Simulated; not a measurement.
# Bands by layer and vacuum level of the (111) face of fcc Pd (6-atom slab), part 2 of 3

Aim: the bands that angle-resolved photoemission would see on the (111) face of fcc Pd (6-atom slab), and the vacuum level. Spin–orbit coupling is left out of the bands unless a step names it.

DFT, PBEsol, plane-wave PAW, scalar-relativistic; PAW set soft_1.

So far, work function, upper face (eV): step 2 (relaxing the atoms) 5.34.

### Step 3. Layer-resolved bands, DOS and potential

This is the main run. States are solved along the surface zone's path and weighed by where they lie along the normal, since photoemission sees the top layers.

File input.yaml:

```yaml
crystal:
  lattice:
    - [2.7527666992, 0.0, 0.0]
    - [1.3763833496, 2.3839658922, 0.0]
    - [0.0, 0.0, 24.2381229898]
  atoms:
    - { symbol: Pd, position: [0.0, 0.0, 0.7299631978] }
    - { symbol: Pd, position: [0.3333333333, 0.3333333333, 0.6377767809] }
    - { symbol: Pd, position: [0.6666666667, 0.6666666667, 0.546365484] }
    - { symbol: Pd, position: [0.0, 0.0, 0.453634516] }
    - { symbol: Pd, position: [0.3333333333, 0.3333333333, 0.3622232191] }
    - { symbol: Pd, position: [0.6666666667, 0.6666666667, 0.2700368022] }
kpoints:
  mp_grid: { grid: [18, 18, 1] }
scf:
  occupations: { method: fermi_dirac, width: 0.05 }
  n_extra_bands: 8
hamiltonian:
  xc: pbesol
  pseudopotentials: { kind: paw, paw: { folder: soft_1 }, xc_functional: pbe }
output:
  forces: true
  write_potential: true
  volumetric_format: []
  dos:
    projected: true
    de: 0.05
    e_range: [-30, 12]
    method: { smearing: { sigma: 0.15, scheme: gaussian } }
  eigenstates:
    kpoints:
      - [-0.33333333, 0.33333333, 0.0]
      - [-0.36666667, 0.31666667, 0.0]
      - [-0.4, 0.3, 0.0]
      - [-0.43333333, 0.28333333, 0.0]
      - [-0.46666667, 0.26666667, 0.0]
      - [0.5, 0.25, 0.0]
      # [... 40 more points ...]
      - [-0.36666667, 0.26666667, 0.0]
      - [-0.35, 0.3, 0.0]
    e_range: [-8.0, 4.0]
    unfold:
      supercell_matrix: [[1, 0, 0], [0, 1, 0], [0, 0, 1]]
      layers:
        axis: 3
        edges: [0.105007, 0.407929, 0.408029, 0.591971, 0.592071, 0.894992]
```

Launch:

```
$ dft run input.yaml --threads 4 --pin off --max-ram 22528MiB --backend cpu --events-out ev --progress --plain --runs-dir out
```

Numbers of over 12 decimals in the logs are rounded to 6 here.

Log:

```text
[...]
Crystal: 6 atoms, lattice volume = 159.063 Å³
Basis set: ecut = 420 eV, 3135 PW (Γ), exchange–correlation on 40×40×360 points (8 copies of the dense FFT grid, shifted against one another)
Bands: 62, of which v1, the nominal top of the filled ones, is band 54 counted from 1 (53 counted from 0)
Symmetry: 12 space group operations
[...]
k-points: 37 of 324
[...]
SCF iter   1: F=—  HF=-41445.834519 eV  |F-HF|=—  |Δ(HF+E_count)|=         —  Δρ=1.30e-1  dr2=3.56e1  ethr=3.10e-3  ⟨swp⟩=6.9  Hψ=8523  notcnv=0
[...]
SCF iter  13: F=-41438.860293 eV  HF=-41438.860293 eV  |F-HF|=7.11e-8  |Δ(HF+E_count)|=   9.66e-9  Δρ=3.29e-6  dr2=8.91e-8  ethr=9.26e-11  ⟨swp⟩=18.1  Hψ=19210  notcnv=0
SCF 1 converged in 13 iterations: F = -41438.860293 eV  dr2 = 8.91e-8
[...]
NSCF: frozen V_eff on 48 k-points
[...]
SCF converged after 13 iterations
Free energy (F): -41438.860293 eV
[...]
Internal energy: -41438.738136 eV  (E = F + TS)
E sigma→0 (E₀):  -41438.799214 eV
Entropy (-TS):   -0.122157 eV (-20.359 meV/atom)
Fermi energy:    8.464811 eV
[...]
--- Forces (eV/Å), atoms counted from 1 ---
  atom   1  Pd    -0.00000000     0.00000000     0.00805188
  atom   2  Pd     0.00000000     0.00000000     0.00252876
  atom   3  Pd     0.00000000    -0.00000000    -0.14428568
  atom   4  Pd     0.00000000     0.00000000     0.14428568
  atom   5  Pd     0.00000000     0.00000000    -0.00252876
  atom   6  Pd    -0.00000000     0.00000000    -0.00805188
  max |Σ_I F_I| component: 3.82e-17 eV/Å
--- Band table (eV; the first three rows and the last of 37) ---
  k-point 0: bands = [... 50 lower, 7.4658, 7.4658, 7.6570, 7.8328, 7.8328, 8.2394, 8.2394, 8.4256, ... 4 higher]
  k-point 1: bands = [... 50 lower, 7.2734, 7.4753, 7.5814, 7.8352, 7.9615, 8.0397, 8.2422, 8.4310, ... 4 higher]
  k-point 2: bands = [... 50 lower, 7.2582, 7.4470, 7.5009, 7.6266, 7.8396, 8.1146, 8.2492, 8.4462, ... 4 higher]
  k-point 36: bands = [... 50 lower, 8.1333, 8.2593, 8.2593, 8.3117, 14.5177, 14.5518, 14.5518, 14.9897, ... 4 higher]
```

It took 15 s on 4 threads of Arm Neoverse V1, shared host; peak memory 0.72 GiB; 58 s of CPU time.

Reading the cycles: dr2 is the Hartree energy of the density residual (eV), the measure of convergence; HF is the Harris–Foulkes estimate of the energy, which meets the free energy F at convergence.

This step gave:

| Property | Result |
| --- | --- |
| free energy | -41438.8603 eV |
| energy at zero smearing | -41438.7992 eV |
| smearing term TS | 0.1222 eV |
| Fermi energy | 8.465 eV |
| zero of energy | Fermi level |
| share of occupied states in no projected shell | 0.0648 of the occupied states in the window |
| DOS at the Fermi level | 14.48 states/eV/cell |
| work function, upper face | 5.366 eV |
| work function, lower face | 5.366 eV |

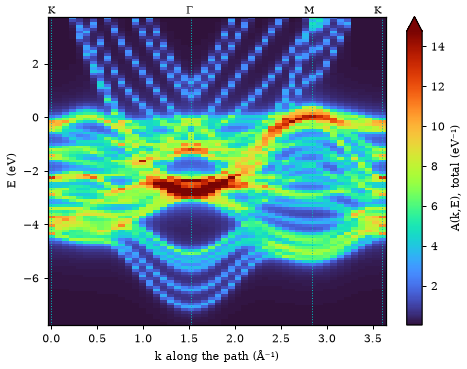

A(k,E), total over k along the path and E. Zero: Fermi level.

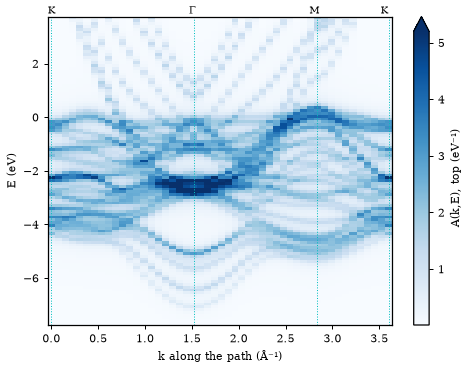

A(k,E), top over k along the path and E. Zero: Fermi level.

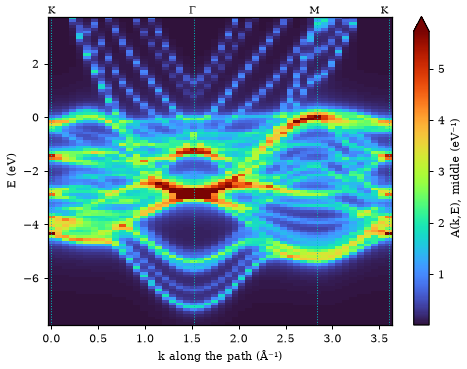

A(k,E), middle over k along the path and E. Zero: Fermi level.

Peaks of A(k,E) at the labelled points: for each region the eleven nearest the zero at most, each over 6 % of that point's highest, and the highest may be left out; weight and spread sum the levels within three half widths or 0.3 eV, so near peaks share levels. Peaks of the spectral function, the first 40 of 91 rows:

```csv
point,weight on,E (eV),A (1/eV),weight near the peak,rms spread of levels (eV)
K,total,-4.34,10.72,3,0.007
K,total,-4.02,11.12,4,0.113
K,total,-3.72,11.19,4,0.11
K,total,-3.42,8.098,4,0.151
K,total,-2.88,10.23,4,0.088
K,total,-2.28,13.29,4,0.015
K,total,-1.46,10.65,5,0.128
K,total,-1.2,8.048,5,0.128
K,total,-0.42,9.343,6,0.12
K,total,-0.2,11.18,6,0.12
K,top,-4.34,2.269,0.584,0.007
K,top,-4.02,3.678,1.18,0.087
K,top,-3.72,3.463,1.192,0.115
K,top,-3.4,3.45,0.922,0
K,top,-2.88,2.856,1.078,0.088
K,top,-2.28,6.382,1.973,0.015
K,top,-1.44,2.364,1.496,0.122
K,top,-1.2,3.4,1.496,0.122
K,top,-0.44,3.488,2.031,0.122
K,top,-0.2,3.33,2.031,0.122
K,middle,-4.34,6.178,1.831,0.008
K,middle,-4,3.761,2.171,0.137
K,middle,-3.74,4.403,2.171,0.137
K,middle,-2.88,4.512,1.843,0.088
K,middle,-1.46,6,2.007,0.065
K,middle,-0.2,4.52,1.937,0.11
Γ,total,-2.72,20.27,11,0.108
Γ,total,-2.4,15.12,7,0.141
Γ,total,-2.12,5.737,5,0.116
Γ,total,-1.26,13.82,6,0.122
Γ,total,-1,9.579,7,0.17
Γ,total,-0.8,7.179,5,0.164
Γ,total,-0.64,8.63,3,0.083
Γ,total,-0.22,8.643,4,0.093
Γ,total,-0.06,8.355,4,0.093
Γ,total,0.8,3.583,1,0
Γ,total,1.32,3.437,1,0
Γ,top,-5.66,1.172,0.423,0.121
Γ,top,-5.08,3.054,1.058,0.093
Γ,top,-2.7,6.849,4.015,0.18
```

The DOS has structure finer than the step of the table below, so its rows give means over 1 eV, whole bins alone (the curve runs from -8.88 to 4.83 eV). Peaks (eV: height): total -4.5: 11.8, -2.6: 15.5, -0.1: 16.2; Pd 4d -4.4: 11.1, -2.6: 14.8, -0.1: 15.5; Pd 5p* 1.9: 1.70, 3.0: 1.84, 3.7: 1.76, 4.5: 1.89; Pd 5s -4.8: 0.0865.

* holds the states left over by the projection beside any projected weight of its own. DOS against E, zero at the Fermi level; means over each step; values in states/eV/cell:

```csv
E (eV),total,Pd 4d,Pd 5p*,Pd 5s
-8,0,0,0,0
-7,0.140,0.00341,0.137,8.2e-6
-6,0.605,0.114,0.490,9.3e-4
-5,7.02,6.12,0.843,0.0603
-4,9.90,9.47,0.399,0.0343
-3,11.6,11.1,0.471,0.00860
-2,12.2,11.5,0.664,0.00625
-1,11.4,10.8,0.599,0.00573
0,10.3,9.55,0.749,0.00548
1,1.53,0.432,1.10,0.00322
2,1.63,0.242,1.39,0.00164
3,1.70,0.152,1.54,8.3e-4
4,1.75,0.0959,1.65,4.1e-4
```

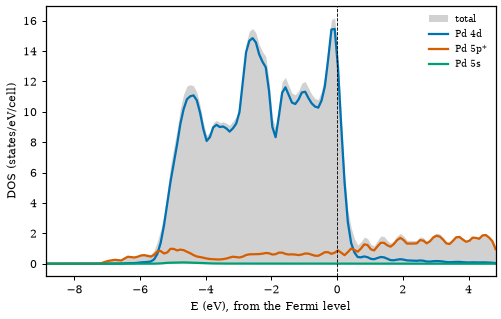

DOS against E.

Sums over each group's atoms; a table of it gives point samples, which can step over narrow peaks. DOS of the group against E, zero at the Fermi level; 7 of 10 lines; values in states/eV:

```csv
E (eV),other layers: Pd 4d,layer 1: Pd 4d,layer 2: Pd 4d,layer 3: Pd 4d,middle: Pd 4d,other layers: Pd 5s,layer 2: Pd 5s
-8,0,0,0,0,0,0,0
-6,0.0216,0.00768,0.0139,0.0178,0.0178,1.0e-4,9.6e-5
-4,2.95,1.30,1.66,1.29,1.29,0.0117,0.00455
-2,3.64,2.24,1.39,1.39,1.39,0.00227,9.7e-4
0,4.35,2.02,2.33,2.30,2.30,0.00158,5.7e-4
2,0.0900,0.0524,0.0377,0.0465,0.0465,5.5e-4,2.6e-4
4,0.0308,0.0151,0.0158,0.0119,0.0119,1.1e-4,6.5e-5
```

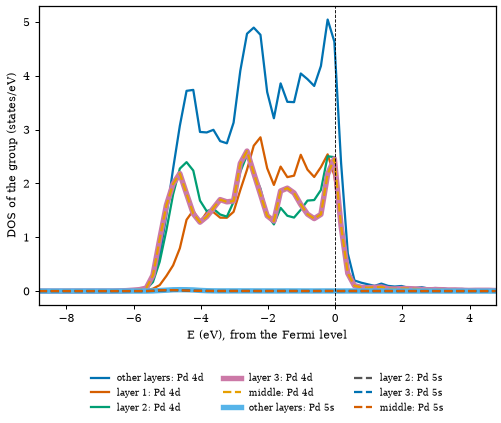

DOS of the group against E.

This run's widths, added to any smearing of the DOS itself: Gaussian 0.3 eV, Lorentzian 0.1 eV plus 0.05 an eV of depth. Intensity against binding energy, zero at the Fermi level; values in % of the maximum within 13 eV:

```csv
binding energy (eV),21.2 eV,150 eV,1486.7 eV,8047.8 eV,9251.7 eV
-1,1.92,1.92,1.92,1.92,1.93
0,56.5,56.3,56.5,56.6,56.6
1,83.6,84.5,83.1,83.1,83.1
2,81.9,82.8,81.4,81.5,81.5
3,78.8,78.3,79.2,79.3,79.3
4,66.2,65.9,66.5,67.0,67.1
5,42.6,41.5,43.5,45.2,45.6
6,4.60,4.56,4.62,5.33,5.47
7,1.50,1.49,1.49,1.73,1.78
8,0.772,0.765,0.777,0.813,0.820
```

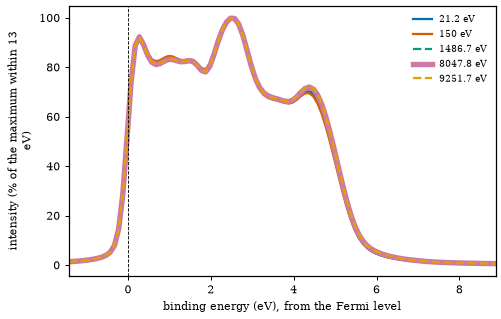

Intensity against binding energy.

Maxima picked by a test of local sharpness, so broad peaks and shoulders can be missing; peaks within 0.45 eV of a curve's cut are left out. Valence peaks, by row:

```csv
photon energy (eV),binding energy (eV),height (% of the maximum within 13 eV),main shell,its share (%)
21.2,4.35,70.3,Pd 4d,99.63
21.2,2.5,100,Pd 4d,99.73
21.2,1.5,82.76,Pd 4d,99.66
21.2,1,83.69,Pd 4d,99.67
21.2,0.25,92.61,Pd 4d,99.69
150,4.35,69.62,Pd 4d,99.09
150,2.5,100,Pd 4d,99.6
150,1.5,83.22,Pd 4d,99.52
150,1,84.57,Pd 4d,99.54
150,0.25,92.87,Pd 4d,99.57
1487,4.35,70.89,Pd 4d,99.65
1487,2.5,100,Pd 4d,99.8
1487,1.5,82.49,Pd 4d,99.75
1487,1,83.16,Pd 4d,99.75
1487,0.25,92.43,Pd 4d,99.77
8048,4.35,71.93,Pd 4d,97.41
8048,2.5,100,Pd 4d,98.78
8048,1.5,82.61,Pd 4d,98.5
8048,1,83.18,Pd 4d,98.55
8048,0.25,92.48,Pd 4d,98.66
9252,4.35,72.19,Pd 4d,96.86
9252,2.5,100,Pd 4d,98.58
9252,1.5,82.65,Pd 4d,98.25
9252,1,83.21,Pd 4d,98.31
9252,0.25,92.5,Pd 4d,98.43
```

The planar mean, electrostatic potential oscillates, so the rows of the table below give means over windows of 2.22 Å about each position, cut where the curve ends. Its maxima inside the range that stand out by 2 % of the span (Å: eV): 7.7: 0.976, 9.8: 0.549, 12.1: 0.878, 14.4: 0.549, 16.6: 0.976. Its minima: 6.6: -19.0, 8.8: -19.2, 11.0: -19.1, 13.2: -19.1, 15.5: -19.2, 17.6: -19.0.

From the Fermi level. Table of planar mean, electrostatic potential by z; means over each step:

```csv
z (Å),"planar mean, electrostatic potential (eV)"
1.11,5.37
3.33,5.34
5.55,-3.24
7.77,-8.80
9.99,-9.13
12.21,-8.82
14.43,-9.13
16.65,-8.79
18.87,-1.28
21.09,5.35
23.31,5.37
```

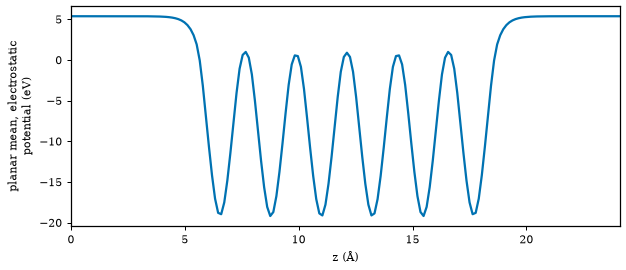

Planar mean, electrostatic potential against z.

Shapes are the site's partial DOS without matrix elements, which overweights lines from ligand s bands. Table of intensity, Pd L-beta2 by emission energy less the core level's binding energy, zero at the Fermi level; read off at these points:

```csv
emission energy less the core level's binding energy (eV),"intensity, Pd L-beta2 (% of the unpolarised maximum)"
-8.0,10.5
-7.0,17.2
-6.0,31.5
-5.0,56.9
-4.0,80.8
-3.0,95.7
-2.3,100.0
-2.0,99.6
-1.0,89.7
0.0,63.1
1.0,32.5
```

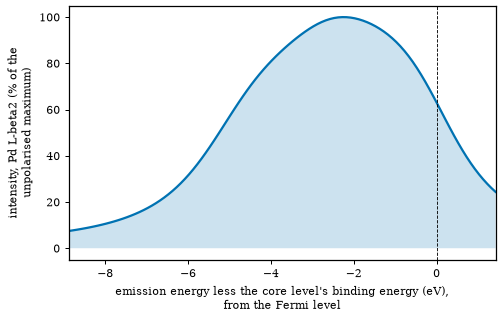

Intensity, Pd L-beta2 against emission energy less the core level's binding energy.

Sums over each group's atoms; left-over states aren't shared out by site. Site centres, by row:

```csv
group,element,shell,occupied states,centre of occupied part (eV),centre up to the window's top (eV)
layer 1,Pd,5s,0.01631,-3.699,-3.367
layer 1,Pd,4d,9.33,-2.129,-1.96
layer 2,Pd,5s,0.02171,-4.196,-3.822
layer 2,Pd,4d,9.295,-2.596,-2.393
layer 3,Pd,5s,0.0216,-4.299,-3.921
layer 3,Pd,4d,9.291,-2.629,-2.421
middle,Pd,5s,0.0216,-4.299,-3.921
middle,Pd,4d,9.291,-2.629,-2.421
other layers,Pd,5s,0.03802,-3.983,-3.627
other layers,Pd,4d,18.62,-2.362,-2.177
```

Recipe: projected DOS times atomic cross section and asymmetry factor (linear light, 0° from the polarisation), occupied states only, Fermi edge at 300 K, a Lorentzian width of 0.1 eV growing by 0.05 eV per eV of binding energy, and a resolution of 0.3 eV. Each atom is damped by exp[−depth/(λ cos θ)], θ = 0° from the normal, λ from the universal curve. Curves are cut 10 eV under the photon energy, above any shell that the free atom's threshold puts out of reach, or at the lower edge of the window: 8.9 eV at 21.2 eV, 8.9 eV at 150 eV, 8.9 eV at 1486.7 eV, 8.9 eV at 8047.8 eV and 8.9 eV at 9251.7 eV. A star in tables and legends marks shells that hold the states left over by the projection (6.5 % of the filled ones), a stand-in for orbitals that the files don't project on. Matrix elements of the solid and inelastic losses aren't modelled, nor non-dipole terms, which matter above 3 keV.

Share of each shell in the spectrum's area (%), by photon energy:

```csv
shell,21.2 eV,150 eV,1486.7 eV,8047.8 eV,9251.7 eV
Pd 5p*,0.4,0.5,0.3,1.7,1.9
Pd 4d,99.6,99.3,99.7,97.9,97.5
```

Cross sections used, in Mb an electron:

```csv
shell,21.2 eV,150 eV,1486.7 eV,8047.8 eV,9251.7 eV
Pd 5p*,0.054,0.0013,5.8e-5,1.1e-6,7.3e-7
Pd 4d,2.7,0.037,0.0016,6.2e-6,3.6e-6
```

Regions along c: top from 14.4 to 21.7 Å, middle from 9.9 to 14.3 Å.

States with weight above 0.08 nearest the zero at K of the zone, within the window kept, -7.1 to 4.0 eV (levels that the program groups as degenerate share a row):

```csv
E (eV),"weight, total","weight, top","weight, middle"
-2.29,2.00,0.98,0.04
-2.27,1.00,0.50,0.00
-2.26,1.00,0.50,0.01
-1.48,1.00,0.03,0.95
-1.45,2.00,0.53,0.94
-1.20,2.00,0.94,0.12
-0.45,2.00,0.77,0.46
-0.33,1.00,0.42,0.16
-0.21,2.00,0.44,1.11
-0.15,1.00,0.40,0.21
```

States with weight above 0.08 nearest the zero at Γ of the zone, within the window kept, -7.1 to 4.0 eV (levels that the program groups as degenerate share a row):

```csv
E (eV),"weight, total","weight, top","weight, middle"
-2.10,1.00,0.39,0.23
-1.27,2.00,0.23,1.54
-1.24,2.00,0.77,0.47
-1.00,2.00,0.83,0.33
-0.81,1.00,0.33,0.35
-0.63,2.00,0.59,0.81
-0.23,2.00,0.95,0.11
-0.04,2.00,0.65,0.69
0.80,1.00,0.46,0.08
1.31,1.00,0.40,0.19
```

States with weight above 0.08 nearest the zero at M of the zone, within the window kept, -7.1 to 4.0 eV (levels that the program groups as degenerate share a row):

```csv
E (eV),"weight, total","weight, top","weight, middle"
-0.39,1.00,0.46,0.08
-0.31,1.00,0.34,0.32
-0.10,1.00,0.29,0.41
-0.04,1.00,0.12,0.76
0.01,1.00,0.30,0.40
0.05,1.00,0.30,0.41
0.09,1.00,0.38,0.23
0.19,1.00,0.23,0.53
0.33,1.00,0.50,0.00
0.34,1.00,0.47,0.06
```

The largest force component on a free atom is 0.008 eV/Å, so the atoms are at rest for these settings too. At the Fermi level the DOS is 14.48 states/eV a cell, and on the broadened curves Pd 4d holds 94 % of the total there.

[end of part 2 of 3]

[Logs are printed without paths, hosts, clocks, repeated set-up lines and the standing remarks that a program may print on its own settings, such as how far it seeks lower states.]

[Hosts, paths, dates, database ids (printed as entryN), source tags and the programs' standing remarks are cut or masked in the printed files.]

[Maps of the electrostatic potential energy from the program leave out the sawtooth potential of an applied field or a dipole correction, so their vacuum need not be flat; work functions include it.]
